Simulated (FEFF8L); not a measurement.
# EXAFS of Fe₂B at the Fe K edge

Fe₂B in the tetragonal space group I4/mcm, a = 5.099 Å and c = 4.240 Å. The EXAFS of the Fe atoms was computed with FEFF from the structure: scattering paths within 4.5 Å, amplitude factor 1. Left: the oscillations, weighted by k². Right: the size of their Fourier transform over k from 3 to 14.5 1/Å. Ticks at the foot mark the neighbours' distances.

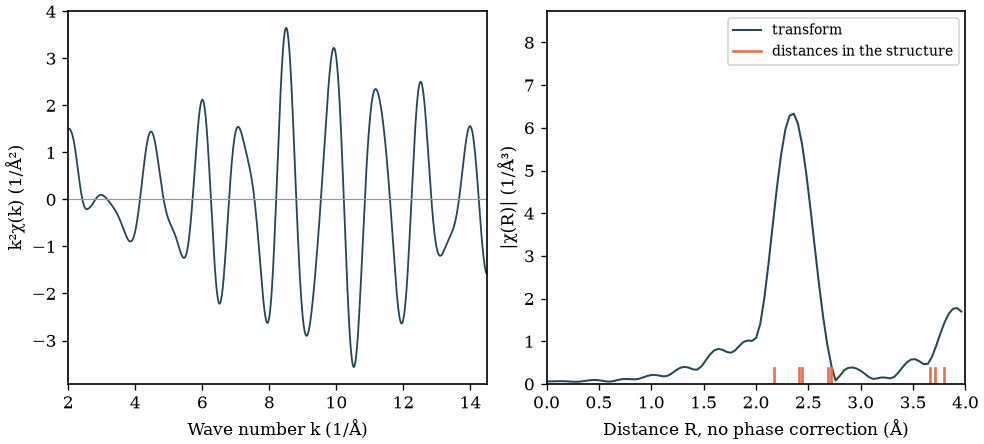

The nearest neighbours are four B at 2.18 Å, three Fe at 2.41 to 2.43 Å, eight Fe at 2.69 to 2.72 Å and eight B at 3.66 to 3.70 Å. The transform's peaks needn't stand at these distances: no phase correction is made, shells interfere, scattering over several neighbours adds peaks of its own, and a heavy neighbour alone can give two peaks. The damping is that of 20 K in a Debye model with an assumed Debye temperature of 620 K. One Debye temperature serves for all pairs, so stiff bonds are damped too much and soft ones too little.

Measured cost: 3.8 s on 1 thread of Arm Neoverse V2, shared host (FEFF8L, EXAFS paths, Fe2B, core hole full).
